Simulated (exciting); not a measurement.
# Se K-edge absorption of Li2Se, all-electron BSE

Wanted: the near-edge spectrum and the bound core excitons at the Se K edge of Li2Se.

Method: X-ray absorption, core-level Bethe-Salpeter equation, exchange and statically screened direct term, Tamm-Dancoff, all-electron LAPW+lo PBE, in exciting sodium.

## (1) Starting point

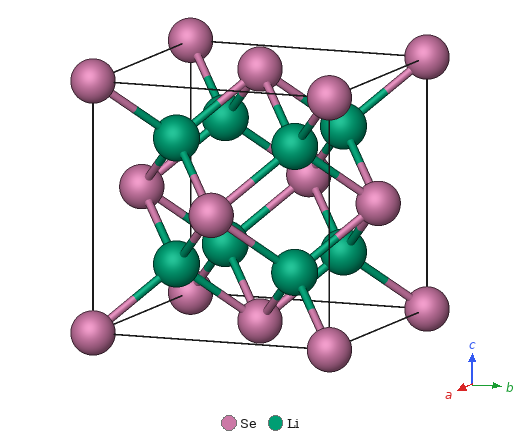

Start, viewed slightly off an axis; selenium pink, lithium teal. This picture shows the conventional cell, with its axes. Some periodic images of atoms are drawn too.

As a file:

```xyz
3
Lattice="0.0000 3.0025 3.0025 3.0025 0.0000 3.0025 3.0025 3.0025 0.0000" Properties=species:S:1:pos:R:3 pbc="T T T"
Se    0.0000    0.0000    0.0000
Li    4.5038    4.5038    4.5038
Li    1.5012    1.5012    1.5012
```

Differences between curves are given as r.m.s. difference over r.m.s. height.

## (2) Ground state

The species files are the program's own, with muffin-tin radii set in the input.

File input.xml:

```
<input>
  <title>Li2Se</title>
  <structure speciespath="." autormt="false" epslat="1.0e-5">
    <crystal>
      <basevect>0.0000000000 5.6739026881 5.6739026881</basevect>
      <basevect>5.6739026881 0.0000000000 5.6739026881</basevect>
      <basevect>5.6739026881 5.6739026881 0.0000000000</basevect>
    </crystal>
    <species speciesfile="Se.xml" rmt="2.300">
      <atom coord="0.0000000000 0.0000000000 0.0000000000"/>
    </species>
    <species speciesfile="Li.xml" rmt="2.300">
      <atom coord="0.7500000000 0.7500000000 0.7500000000"/>
      <atom coord="0.2500000000 0.2500000000 0.2500000000"/>
    </species>
  </structure>
  <groundstate do="fromscratch" xctype="GGA_PBE" ngridk="4 4 4" rgkmax="7" gmaxvr="14" nempty="8" swidth="0.001" maxscl="100" epsengy="1e-5"/>
</input>
```

Command:

```console
$ OMP_NUM_THREADS=1 mpirun -n 4 exciting
```

What it wrote:

```text
EXCITING SODIUM started
********************************************************************************
* Ground-state run starting from atomic densities                              *
********************************************************************************
+ Starting initialization                                                      +
 Lattice vectors (cartesian) :
      0.0000000000      5.6739026881      5.6739026881
      5.6739026881      0.0000000000      5.6739026881
      5.6739026881      5.6739026881      0.0000000000
 Reciprocal lattice vectors (cartesian) :
     -0.5536916698      0.5536916698      0.5536916698
      0.5536916698     -0.5536916698      0.5536916698
      0.5536916698      0.5536916698     -0.5536916698
 Unit cell volume                           :     365.3218470534
 Brillouin zone volume                      :       0.6789909102
 Species :    1 (Se)
     parameters loaded from                 :    Se.xml
     name                                   :    selenium
     nuclear charge                         :     -34.00000000
     electronic charge                      :      34.00000000
     atomic mass                            :  143935.27480000
     muffin-tin radius                      :       2.30000000
     # of radial points in muffin-tin       :     350
     atomic positions (lattice) :
       1 :   0.00000000  0.00000000  0.00000000
 Species :    2 (Li)
     parameters loaded from                 :    Li.xml
     name                                   :    lithium
     nuclear charge                         :      -3.00000000
     electronic charge                      :       3.00000000
     atomic mass                            :   12652.66897000
     muffin-tin radius                      :       2.30000000
     # of radial points in muffin-tin       :     250
     atomic positions (lattice) :
       1 :   0.75000000  0.75000000  0.75000000
       2 :   0.25000000  0.25000000  0.25000000
 Total number of atoms per unit cell        :       3
 Spin treatment                             :    spin-unpolarised
 Number of Bravais lattice symmetries       :      48
 Number of crystal symmetries               :      48
 k-point grid                               :       4    4    4
 Total number of k-points                   :       8
 k-point set is reduced with crystal symmetries
 R^MT_min * |G+k|_max (rgkmax)              :       7.00000000
 Species with R^MT_min                      :       1 (Se)
 Maximum |G+k| for APW functions            :       3.04347826
 Maximum |G| for potential and density      :      14.00000000
 G-vector grid sizes                        :      36    36    36
 Total number of G-vectors                  :   16865
 Maximum angular momentum used for
     APW functions                          :       8
     computing H and O matrix elements      :       8
     potential and density                  :       8
     inner part of muffin-tin               :       2
 Total nuclear charge                       :     -40.00000000
 Total electronic charge                    :      40.00000000
 Total core charge                          :      18.00000000
 Total valence charge                       :      22.00000000
 Number of empty states                     :       8
 Total number of valence states             :      20
 Maximum Hamiltonian size                   :     208
 Maximum number of plane-waves              :     190
 Total number of local-orbitals             :      18
 Exchange-correlation type                  :      20
     Perdew-Burke-Ernzerhof, Phys. Rev. Lett. 77, 3865 (1996)
     Generalised gradient approximation (GGA)
 Smearing scheme                            :    Gaussian
 Smearing width                             :       0.00100000
 Using multisecant Broyden potential mixing
+ Ending initialization                                                        +
********************************************************************************
* Groundstate module started                                                   *
********************************************************************************
 Output level for this task is set to normal
+ Self-consistent loop started                                                 +
 Density and potential initialised from atomic data
+ SCF iteration number :    1                                                  +
 Total energy                               :     -2448.83386278
 _______________________________________________________________
 Fermi energy                               :         0.07890957
 Kinetic energy                             :      2500.94913387
 Coulomb energy                             :     -4857.82241275
 Exchange energy                            :       -90.13883628
 Correlation energy                         :        -1.82174762
 DOS at Fermi energy (states/Ha/cell)       :         0.00000000
 Electron charges :
     core                                   :        18.00000000
     core leakage                           :         0.00011311
     valence                                :        22.00000000
     interstitial                           :         2.72821449
     charge in muffin-tin spheres :
                  atom     1    Se          :        32.46722024
                  atom     2    Li          :         2.40228263
                  atom     3    Li          :         2.40228263
     total charge in muffin-tins            :        37.27178551
     total charge                           :        40.00000000
 Estimated fundamental gap                  :         0.12519687
        valence-band maximum at    1      0.0000  0.0000  0.0000
     conduction-band minimum at    7      0.5000  0.5000  0.0000
[... further iterations ...]
| Convergence targets achieved. Performing final SCF iteration                 +
 Total energy                               :     -2445.42717630
 _______________________________________________________________
 Fermi energy                               :         0.09631400
 Kinetic energy                             :      2503.31030934
 Coulomb energy                             :     -4856.86089618
 Exchange energy                            :       -90.05473810
 Correlation energy                         :        -1.82185136
 DOS at Fermi energy (states/Ha/cell)       :         0.00000000
 Electron charges :
     core                                   :        18.00000000
     core leakage                           :         0.00011335
     valence                                :        22.00000000
     interstitial                           :         2.83300834
     charge in muffin-tin spheres :
                  atom     1    Se          :        32.30448553
                  atom     2    Li          :         2.43125306
                  atom     3    Li          :         2.43125306
     total charge in muffin-tins            :        37.16699166
     total charge                           :        40.00000000
 Estimated fundamental gap                  :         0.10992522
        valence-band maximum at    1      0.0000  0.0000  0.0000
     conduction-band minimum at    7      0.5000  0.5000  0.0000
+ Self-consistent loop stopped                                                 +
 STATE.OUT is written
********************************************************************************
* Groundstate module stopped                                                   *
********************************************************************************
 Total time spent (seconds)                 :        17.80
- CAUTION! Warnings have been written in file WARNING.OUT !                    -
| EXCITING SODIUM stopped                                                      =
```

Run time: 20 s. Hardware: 4 MPI ranks of Arm Neoverse V1, shared host.

The warnings file holds hints only, no warning.

The mesh shows a gap of 2.99 eV. Core levels (Dirac, from the valence top):

```tsv
atom	level	energy (eV)
Se	2s1/2	-1598.9
Se	2p1/2	-1433.6
Se	2p3/2	-1391.8
Se	3s1/2	-205.9
Se	3p1/2	-149.4
Se	3p3/2	-143.5
```

## (3) A richer basis for the empty states

Each species file gets more local orbitals, built from u and its energy derivative at 0.15 Ha and u at 0.9 Ha.

input.xml is that of step 2.

File SPECIES.xml, added lines:

```
<lo l="L">  <!-- L = 0, 1, 2 -->
  <wf matchingOrder="0" trialEnergy="0.1500" searchE="false"/>
  <wf matchingOrder="1" trialEnergy="0.1500" searchE="false"/>
  <wf matchingOrder="0" trialEnergy="0.9000" searchE="false"/>
</lo>
```

Command:

```console
$ OMP_NUM_THREADS=1 mpirun -n 4 exciting
```

What it wrote:

```text
EXCITING SODIUM started
********************************************************************************
* Ground-state run starting from atomic densities                              *
********************************************************************************
+ Starting initialization                                                      +
[... lattice and species ...]
 Spin treatment                             :    spin-unpolarised
 Number of Bravais lattice symmetries       :      48
[...]
+ Self-consistent loop stopped                                                 +
 STATE.OUT is written
********************************************************************************
* Groundstate module stopped                                                   *
********************************************************************************
 Total time spent (seconds)                 :        15.20
- CAUTION! Warnings have been written in file WARNING.OUT !                    -
| EXCITING SODIUM stopped                                                      =
[key lines of the parts left out:]
Total energy                               :     -2445.42752448
Fermi energy                               :         0.09663412
```

Wall time 16 s (4 MPI ranks).

Against the first ground state the total energy moves by -3 meV an atom and the gap by -0.01 eV.

[end of part 1 of 2]

[Banner, clock and machine lines of the logs are left out without a mark of their own.]

[Logs are printed without paths, hosts, clocks, repeated set-up lines and the standing remarks that a program may print on its own settings, such as how far it seeks lower states.]

[Hosts, paths, dates, database ids (printed as entryN), source tags and the programs' standing remarks are cut or masked in the printed files.]
